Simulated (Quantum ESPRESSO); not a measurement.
# Monolayer GeSe, strain +4 %: surface electronic structure, part 4 of 5

Aim: the bands that angle-resolved photoemission would see on monolayer GeSe, strain +4 %, and the vacuum level.

Quantum ESPRESSO 7.5; DFT, PBEsol, plane waves, ultrasoft GBRV pseudopotentials, scalar-relativistic.

So far, gap on the k-mesh (eV): step 2 (relaxation) 1.54; step 3 (self-consistent run) 1.54.

### Step 5. Projected DOS and spectra (continued)

The intensity has structure finer than the step of the table below, so its rows give means over 2 eV, whole bins alone (the curve runs from -24.5 to 1.47 eV). Peaks (eV: height): Ge K-beta valence -2.6: 100.0; Ge K-beta valence, E along x -2.8: 105; Ge K-beta valence, E along y -2.6: 96.6; Ge K-beta valence, E along z -1.1: 108; Ge L3-N1 -7.4: 99.8, -0.7: 38.8.

Shapes are the site's partial DOS without matrix elements, which overweights lines from ligand s bands. Intensity against emission energy less the core level's binding energy, zero at the valence-band maximum; means over each step; 7 of 10 lines; values in % of the unpolarised maximum:

```
emission energy less the core level's binding energy (eV)  Ge K-beta valence  Ge K-beta valence, E along x  Ge K-beta valence, E along y  Ge K-beta valence, E along z  Ge L3-N1  Se K-beta valence  Se K-beta valence, E along x
                                                      -22               1.05                          1.04                          1.02                          1.08     0.511              0.841                         0.830
                                                      -20               1.48                          1.48                          1.44                          1.53     0.730               1.05                          1.04
                                                      -18               2.37                          2.37                          2.29                          2.45      1.17               1.39                          1.37
                                                      -16               4.82                          4.82                          4.63                          5.03      2.50               1.98                          1.95
                                                      -14               13.0                          13.1                          12.4                          13.5      8.84               3.15                          3.08
                                                      -12               17.0                          17.8                          15.6                          17.4      10.6               4.84                          4.86
                                                      -10               9.49                          9.90                          9.13                          9.45      13.8               9.08                          9.44
                                                       -8               11.3                          11.8                          11.7                          10.6      73.0               21.1                          22.0
                                                       -6               22.5                          24.5                          23.8                          19.2      45.7               30.0                          30.6
                                                       -4               70.1                          77.1                          71.0                          62.1      14.9               65.1                          65.9
                                                       -2               94.9                          88.3                          93.9                           102      19.8               96.2                          92.1
                                                        0               55.2                          33.5                          57.6                          74.6      23.9               58.4                          52.4
```

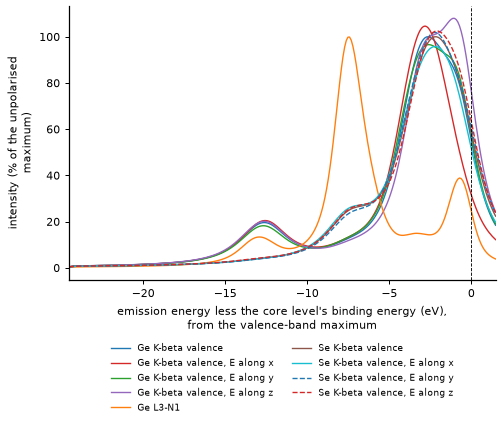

Intensity, plotted against emission energy less the core level's binding energy.

Window up to 5.0 eV. Shell moments, by row:

```
element  shell  occupied states an atom  centre of occupied part (eV)  rms width of occupied part (eV)  centre up to the window's top (eV)  rms width up to the window's top (eV)
     Ge     3d                       10                        -24.16                           0.3418                              -24.16                                 0.3788
     Ge     4s                    1.862                        -6.416                            3.326                              -5.893                                  3.896
     Ge     4p                    1.983                        -3.722                            3.717                              0.7028                                  4.121
     Se     4s                    1.795                        -11.72                            2.622                               -10.4                                  4.859
     Se     4p                    4.293                        -2.804                            2.198                               -1.31                                  3.335
```

The broadened DOS, unweighted empty DOS has structure finer than the step of the table below, so its rows give means over 0.5 eV, whole bins alone (the curve runs from -0.926 to 4.37 eV). Peaks (eV: height): 2.27: 3.78, 3.47: 4.08.

The broadened DOS, unweighted empty DOS by E, zero at the valence-band maximum; means over each step:

```csv
E (eV),"broadened DOS, unweighted empty DOS (states/eV/cell)"
0.5,1.2e-4
1.0,0.0404
1.5,0.680
2.0,2.79
2.5,3.26
3.0,3.43
3.5,3.95
4.0,2.92
```

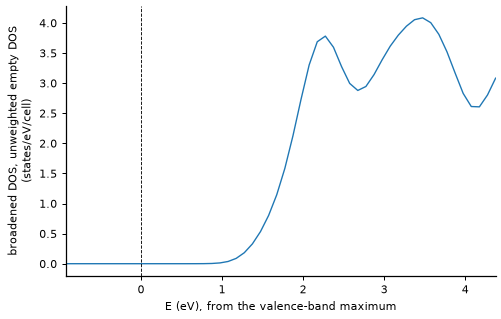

Broadened DOS, unweighted empty DOS against E.

The spectra weight each projected shell by its atomic cross section (Dirac–Hartree–Slater) and angular factor, for unpolarised light with the analyser at 60° from the beam. Broadening, on top of any smearing of the DOS itself: a Gaussian of 0.3 eV and a Lorentzian of 0.2 eV plus 0.08 times the binding energy (full widths). Each atom is damped by exp[−depth/(λ cos θ)], θ = 0° from the normal, λ from the universal curve. Curves are cut 10 eV under the photon energy, above any shell that the free atom's threshold puts out of reach, or at the lower edge of the window: 11.2 eV at 21.2 eV, 24.6 eV at 60 eV, 24.6 eV at 150 eV, 24.6 eV at 1486.7 eV and 24.6 eV at 9251.7 eV. Dipole terms alone, which is rough above 3 keV; no background, satellites or final-state effects.

How the area divides among the shells (%):

| shell | 21.2 eV | 60 eV | 150 eV | 1486.7 eV | 9251.7 eV |
| --- | --- | --- | --- | --- | --- |
| Ge 3d | 0.0 | 82.6 | 93.7 | 61.4 | 8.7 |
| Ge 4s | 0.0 | 4.7 | 1.4 | 7.7 | 27.8 |
| Ge 4p | 12.7 | 1.4 | 0.6 | 3.9 | 4.0 |
| Se 4s | 0.0 | 5.5 | 1.9 | 10.7 | 40.7 |
| Se 4p | 87.3 | 5.8 | 2.3 | 16.2 | 18.8 |

### Step 6. Bands by layer

The bands are solved at chosen points on the fixed potential, and their plane-wave coefficients give each state's share by layer.

bands.in

```
&control
  calculation = 'bands'
  prefix = 'pes'
  outdir = './tmp'
  pseudo_dir = './pp'
  verbosity = 'high'
/
&system
  ibrav = 0
  nat = 4
  ntyp = 2
  ecutwfc = 40.0
  ecutrho = 200.0
  occupations = 'smearing'
  nbnd = 28
  smearing = 'fd'
  degauss = 0.00147
/
&electrons
  conv_thr = 2.4e-08
  mixing_beta = 0.3
  electron_maxstep = 120
  mixing_mode = 'local-TF'
  diago_full_acc = .true.
/
ATOMIC_SPECIES
Ge 72.6300 ge_pbesol_v1.4.uspp.F.UPF
Se 78.9710 se_pbesol_v1.uspp.F.UPF
CELL_PARAMETERS angstrom
 3.972800010 0.000000000 0.000000000
 0.000000000 4.555200570 0.000000000
 0.000000000 0.000000000 17.783818120
ATOMIC_POSITIONS crystal
Ge 0.250000000 0.389009760 0.569161610
Se 0.750000000 0.007990240 0.568499790
Se 0.250000000 0.507990240 0.431500210
Ge 0.750000000 0.889009760 0.430838390
K_POINTS crystal
48
 0.50000000 0.00000000 0.00000000 1
 0.45833333 0.00000000 0.00000000 1
 0.41666667 0.00000000 0.00000000 1
 0.37500000 0.00000000 0.00000000 1
 0.33333333 0.00000000 0.00000000 1
 0.29166667 0.00000000 0.00000000 1
 ! [... 40 more points ...]
 0.50000000 0.08333333 0.00000000 1
 0.50000000 0.04166667 0.00000000 1
```

Launch:

```
$ OMP_NUM_THREADS=1 mpirun -n 4 pw.x -nk 4 -in bands.in > bands.out
```

Output:

```text
[banner, memory and clock lines left out]
Program PWSCF v.7.5 starts

          URL

     Atomic positions and unit cell read from directory:
     ./tmp/pes.save/

     Message from routine setup:
     using ibrav=0 with symmetry is DISCOURAGED, use correct ibrav instead

     G-vector sticks info

     bravais-lattice index     =            0
     lattice parameter (alat)  =       7.5075  a.u.
     unit-cell volume          =    2171.8299 (a.u.)^3
     number of atoms/cell      =            4
     number of atomic types    =            2
     number of electrons       =        40.00
     number of Kohn-Sham states=           28
     kinetic-energy cutoff     =      40.0000  Ry
     charge density cutoff     =     200.0000  Ry
     Exchange-correlation= SLA  PW   PSX  PSC
                           (   1   4  10   8   0   0   0)

     celldm(1)=   7.507504  celldm(2)=   0.000000  celldm(3)=   0.000000
     celldm(4)=   0.000000  celldm(5)=   0.000000  celldm(6)=   0.000000

     crystal axes: (cart. coord. in units of alat)
               a(1) = (   1.000000   0.000000   0.000000 )
               a(2) = (   0.000000   1.146597   0.000000 )
               a(3) = (   0.000000   0.000000   4.476394 )

     reciprocal axes: (cart. coord. in units 2 pi/alat)
               b(1) = (  1.000000  0.000000  0.000000 )
               b(2) = (  0.000000  0.872146  0.000000 )
               b(3) = (  0.000000  0.000000  0.223394 )

     PseudoPot. # 1 for Ge read from file:
     ./pp/ge_pbesol_v1.4.uspp.F.UPF
     Pseudo is Ultrasoft + core correction, Zval = 14.0
     Generated by new atomic code, or converted to UPF format
     Using radial grid of  873 points,  6 beta functions with:
                l(1) =   0
                l(2) =   0
                l(3) =   1
                l(4) =   1
                l(5) =   2
                l(6) =   2
     Q(r) pseudized with  8 coefficients,  rinner =    1.400   1.400   1.400
                                                       1.400   1.400

     PseudoPot. # 2 for Se read from file:
     ./pp/se_pbesol_v1.uspp.F.UPF
     Pseudo is Ultrasoft + core correction, Zval =  6.0
     Generated by new atomic code, or converted to UPF format
     Using radial grid of  877 points,  6 beta functions with:
                l(1) =   0
                l(2) =   0
                l(3) =   1
                l(4) =   1
                l(5) =   2
                l(6) =   2
     Q(r) pseudized with  8 coefficients,  rinner =    1.300   1.300   1.300
                                                       1.300   1.300

     atomic species   valence    mass     pseudopotential
     Ge               14.00    72.63000     Ge( 1.00)
     Se                6.00    78.97100     Se( 1.00)

      4 Sym. Ops. (no inversion) found ( 3 have fractional translation)

                                    s                        frac. trans.

      isym =  1     identity

 cryst.   s( 1) = (     1          0          0      )
                  (     0          1          0      )
                  (     0          0          1      )

 cart.    s( 1) = (  1.0000000  0.0000000  0.0000000 )
                  (  0.0000000  1.0000000  0.0000000 )
                  (  0.0000000  0.0000000  1.0000000 )

      isym =  2     180 deg rotation - cart. axis [0,1,0]

 cryst.   s( 2) = (    -1          0          0      )    f =(  0.0000000 )
                  (     0          1          0      )       (  0.5000000 )
                  (     0          0         -1      )       (  0.0000000 )

 cart.    s( 2) = ( -1.0000000  0.0000000  0.0000000 )    f =(  0.0000000 )
                  (  0.0000000  1.0000000  0.0000000 )       (  0.5732985 )
                  (  0.0000000  0.0000000 -1.0000000 )       (  0.0000000 )

      isym =  3     inv. 180 deg rotation - cart. axis [0,0,1]

 cryst.   s( 3) = (     1          0          0      )    f =( -0.5000000 )
                  (     0          1          0      )       (  0.5000000 )
                  (     0          0         -1      )       (  0.0000000 )

 cart.    s( 3) = (  1.0000000  0.0000000  0.0000000 )    f =( -0.5000000 )
                  (  0.0000000  1.0000000  0.0000000 )       (  0.5732985 )
                  (  0.0000000  0.0000000 -1.0000000 )       (  0.0000000 )

      isym =  4     inv. 180 deg rotation - cart. axis [1,0,0]

 cryst.   s( 4) = (    -1          0          0      )    f =(  0.5000000 )
                  (     0          1          0      )       (  0.0000000 )
                  (     0          0          1      )       (  0.0000000 )

 cart.    s( 4) = ( -1.0000000  0.0000000  0.0000000 )    f =(  0.5000000 )
                  (  0.0000000  1.0000000  0.0000000 )       (  0.0000000 )
                  (  0.0000000  0.0000000  1.0000000 )       (  0.0000000 )

   Cartesian axes

     site n.     atom                  positions (alat units)
         1        Ge     tau(   1) = (   0.2500000   0.4460374   2.5477916  )
         2        Se     tau(   2) = (   0.7500000   0.0091616   2.5448290  )
         3        Se     tau(   3) = (   0.2500000   0.5824601   1.9315650  )
         4        Ge     tau(   4) = (   0.7500000   1.0193359   1.9286024  )

   Crystallographic axes

     site n.     atom                  positions (cryst. coord.)
         1        Ge     tau(   1) = (  0.2500000  0.3890098  0.5691616  )
         2        Se     tau(   2) = (  0.7500000  0.0079902  0.5684998  )
         3        Se     tau(   3) = (  0.2500000  0.5079902  0.4315002  )
         4        Ge     tau(   4) = (  0.7500000  0.8890098  0.4308384  )

     number of k points=    48  Fermi-Dirac smearing, width (Ry)=  0.0015
                       cart. coord. in units 2pi/alat
        k(    1) = (   0.5000000   0.0000000   0.0000000), wk =   0.0416667
        k(    2) = (   0.4583333   0.0000000   0.0000000), wk =   0.0416667
        k(    3) = (   0.4166667   0.0000000   0.0000000), wk =   0.0416667
        k(    4) = (   0.3750000   0.0000000   0.0000000), wk =   0.0416667
        k(    5) = (   0.3333333   0.0000000   0.0000000), wk =   0.0416667
        k(    6) = (   0.2916667   0.0000000   0.0000000), wk =   0.0416667
        k(    7) = (   0.2500000   0.0000000   0.0000000), wk =   0.0416667
        k(    8) = (   0.2083333   0.0000000   0.0000000), wk =   0.0416667
        k(    9) = (   0.1666667   0.0000000   0.0000000), wk =   0.0416667
        k(   10) = (   0.1250000   0.0000000   0.0000000), wk =   0.0416667
        k(   11) = (   0.0833333   0.0000000   0.0000000), wk =   0.0416667
        k(   12) = (   0.0416667   0.0000000   0.0000000), wk =   0.0416667
        k(   13) = (   0.0000000   0.0000000   0.0000000), wk =   0.0416667
        k(   14) = (   0.0000000   0.0363394   0.0000000), wk =   0.0416667
        k(   15) = (   0.0000000   0.0726788   0.0000000), wk =   0.0416667
        k(   16) = (   0.0000000   0.1090183   0.0000000), wk =   0.0416667
[...]
cryst. coord.
[...]
k(   41) = (   0.5000000   0.3333333   0.0000000), wk =   0.0416667
        k(   42) = (   0.5000000   0.2916667   0.0000000), wk =   0.0416667
        k(   43) = (   0.5000000   0.2500000   0.0000000), wk =   0.0416667
        k(   44) = (   0.5000000   0.2083333   0.0000000), wk =   0.0416667
        k(   45) = (   0.5000000   0.1666667   0.0000000), wk =   0.0416667
        k(   46) = (   0.5000000   0.1250000   0.0000000), wk =   0.0416667
        k(   47) = (   0.5000000   0.0833333   0.0000000), wk =   0.0416667
        k(   48) = (   0.5000000   0.0416667   0.0000000), wk =   0.0416667

     Dense  grid:   103721 G-vectors     FFT dimensions: (  36,  40, 160)

     Smooth grid:    74115 G-vectors     FFT dimensions: (  32,  36, 135)

     Dynamical RAM for                 wfc:       3.96 MB

     Dynamical RAM for     wfc (w. buffer):       3.96 MB

     Dynamical RAM for           str. fact:       3.17 MB

     Dynamical RAM for           local pot:       0.00 MB

     Dynamical RAM for          nlocal pot:      10.19 MB

     Dynamical RAM for                qrad:       2.27 MB

     Dynamical RAM for          rho,v,vnew:      10.02 MB

     Dynamical RAM for           G-vectors:       6.50 MB

     Dynamical RAM for          h,s,v(r/c):       0.14 MB

     Dynamical RAM for          <psi|beta>:       0.03 MB

     Dynamical RAM for                 psi:       7.93 MB

     Dynamical RAM for                hpsi:       7.93 MB

     Dynamical RAM for                spsi:       7.93 MB

     Dynamical RAM for      wfcinit/wfcrot:       7.95 MB

     Dynamical RAM for           addusdens:      75.57 MB

     The potential is recalculated from file :
     ./tmp/pes.save/charge-density

     negative rho (up, down):  4.023E-04 0.000E+00
     Starting wfcs are   26 randomized atomic wfcs +    2 random wfcs

     Band Structure Calculation
     Davidson diagonalization with overlap

     Computing kpt #:     1  of    12 on this pool

     Computing kpt #:     2  of    12 on this pool

     Computing kpt #:     3  of    12 on this pool

     Computing kpt #:     4  of    12 on this pool

     Computing kpt #:     5  of    12 on this pool

     Computing kpt #:     6  of    12 on this pool

     Computing kpt #:     7  of    12 on this pool

     Computing kpt #:     8  of    12 on this pool

     Computing kpt #:     9  of    12 on this pool

     Computing kpt #:    10  of    12 on this pool

     Computing kpt #:    11  of    12 on this pool

     Computing kpt #:    12  of    12 on this pool

     ethr =  6.00E-11,  avg # of iterations = 53.7

     End of band structure calculation

          k = 0.5000 0.0000 0.0000 (  9208 PWs)   bands (ev):

   -25.8420 -25.8420 -25.8305 -25.8305 -25.8128 -25.8128 -25.8026 -25.8026
   -25.7921 -25.7921 -14.1931 -14.1931  -9.4079  -9.4079  -4.3906  -4.3906
    -3.6311  -3.6311  -2.4906  -2.4906   0.0999   0.0999   0.7729   0.7729
     2.0019   2.0019   5.0635   5.0635

          k = 0.4583 0.0000 0.0000 (  9226 PWs)   bands (ev):

   -25.8421 -25.8419 -25.8308 -25.8304 -25.8133 -25.8123 -25.8028 -25.8023
   -25.7925 -25.7919 -14.3173 -14.0852  -9.5227  -9.2486  -4.4274  -4.4174
    -3.6862  -3.5647  -2.5255  -2.4299  -0.0074   0.2525   0.6243   1.0050
     1.7635   2.2589   4.7854   5.2046

          k = 0.4167 0.0000 0.0000 (  9239 PWs)   bands (ev):

   -25.8420 -25.8416 -25.8313 -25.8304 -25.8138 -25.8119 -25.8029 -25.8020
   -25.7929 -25.7917 -14.4516 -13.9987  -9.5893  -9.0513  -4.5161  -4.4916
    -3.7482  -3.4932  -2.5147  -2.3660  -0.0712   0.4439   0.5857   1.2912
     1.5588   2.5250   4.4934   5.0208

          k = 0.3750 0.0000 0.0000 (  9267 PWs)   bands (ev):

   -25.8418 -25.8413 -25.8319 -25.8306 -25.8143 -25.8114 -25.8030 -25.8017
   -25.7933 -25.7915 -14.5898 -13.9367  -9.6073  -8.8242  -4.6332  -4.5836
    -3.8350  -3.4344  -2.4546  -2.3176  -0.0809   0.6412   0.6615   1.4044
     1.6222   2.7901   4.2162   4.7630

          k = 0.3333 0.0000 0.0000 (  9287 PWs)   bands (ev):

   -25.8415 -25.8408 -25.8325 -25.8309 -25.8148 -25.8111 -25.8031 -25.8013
   -25.7937 -25.7915 -14.7262 -13.8994  -9.5810  -8.5768  -4.7594  -4.6695
    -3.9452  -3.3971  -2.3592  -2.2996  -0.0130   0.7562   0.8286   1.4005
     1.9545   3.0409   3.9673   4.5172

          k = 0.2917 0.0000 0.0000 (  9295 PWs)   bands (ev):

   -25.8411 -25.8403 -25.8332 -25.8312 -25.8153 -25.8107 -25.8031 -25.8009
[...]
2.2748   3.2521   3.7650   4.2957

          k = 0.2500 0.0000 0.0000 (  9297 PWs)   bands (ev):

[...]
2.5463   3.3425   3.6796   4.1023

          k = 0.2083 0.0000 0.0000 (  9291 PWs)   bands (ev):

[...]
2.7740   3.2582   3.7520   3.9371

          k = 0.1667 0.0000 0.0000 (  9305 PWs)   bands (ev):

[...]
3.0362   3.1381   3.7992   3.8329

          k = 0.1250 0.0000 0.0000 (  9293 PWs)   bands (ev):

[...]
3.0349   3.3333   3.6910   3.8700

          k = 0.0833 0.0000 0.0000 (  9301 PWs)   bands (ev):

[...]
2.9588   3.5995   3.6204   3.8698

          k = 0.0417 0.0000 0.0000 (  9317 PWs)   bands (ev):

[...]
2.9125   3.5663   3.8006   3.8559

          k = 0.0000 0.0000 0.0000 (  9341 PWs)   bands (ev):

[...]
2.8969   3.5509   3.8487   3.8710

          k = 0.0000 0.0363 0.0000 (  9335 PWs)   bands (ev):

[...]
2.9087   3.5633   3.8245   3.8479

          k = 0.0000 0.0727 0.0000 (  9337 PWs)   bands (ev):

[...]
2.9437   3.6005   3.6925   3.8376

          k = 0.0000 0.1090 0.0000 (  9313 PWs)   bands (ev):

[...]
3.0010   3.4942   3.6620   3.7955

[...]
k = 0.5000 0.2907 0.0000 (  9262 PWs)   bands (ev):

[...]
3.8680   3.8680   4.5748   4.5748

          k = 0.5000 0.2544 0.0000 (  9272 PWs)   bands (ev):

[...]
3.4589   3.4589   4.6410   4.6410

          k = 0.5000 0.2180 0.0000 (  9248 PWs)   bands (ev):

[...]
3.0179   3.0179   4.7348   4.7348

          k = 0.5000 0.1817 0.0000 (  9244 PWs)   bands (ev):

[...]
2.5755   2.5755   4.8419   4.8419

          k = 0.5000 0.1454 0.0000 (  9234 PWs)   bands (ev):

[...]
2.2058   2.2058   4.9416   4.9416

          k = 0.5000 0.1090 0.0000 (  9246 PWs)   bands (ev):

[...]
-25.7921 -25.7921 -14.1718 -14.1718  -9.3673  -9.3673  -4.6664  -4.6664
    -3.8745  -3.8745  -2.4682  -2.4682   0.1582   0.1582   1.5831   1.5831
     2.0654   2.0654   5.0127   5.0127

          k = 0.5000 0.0727 0.0000 (  9250 PWs)   bands (ev):

   -25.8421 -25.8421 -25.8305 -25.8305 -25.8128 -25.8128 -25.8026 -25.8026
   -25.7921 -25.7921 -14.1834 -14.1834  -9.3894  -9.3894  -4.5170  -4.5170
    -3.7631  -3.7631  -2.4531  -2.4531   0.0551   0.0551   1.2111   1.2111
     2.0250   2.0250   5.0487   5.0487

          k = 0.5000 0.0363 0.0000 (  9206 PWs)   bands (ev):

   -25.8421 -25.8421 -25.8305 -25.8305 -25.8128 -25.8128 -25.8026 -25.8026
   -25.7921 -25.7921 -14.1906 -14.1906  -9.4032  -9.4032  -4.4224  -4.4224
    -3.6701  -3.6701  -2.4742  -2.4742   0.0651   0.0651   0.9059   0.9059
     2.0073   2.0073   5.0610   5.0610

     XML data file, pseudopotentials, collected wavefunctions

                                        0.00s GPU  (     789 calls)
```

Elapsed: 78 s, on 4 MPI ranks of Arm Neoverse V1, shared host.

(Continued in part 5 of 5.)

[Logs are printed without paths, hosts, clocks, repeated set-up lines and the standing remarks that a program may print on its own settings, such as how far it seeks lower states.]

[Hosts, paths, dates, database ids (printed as entryN), source tags and the programs' standing remarks are cut or masked in the printed files.]

[Maps of the electrostatic potential energy from the unnamed code leave out the sawtooth potential of an applied field or a dipole correction, so their vacuum need not be flat; work functions include it.]
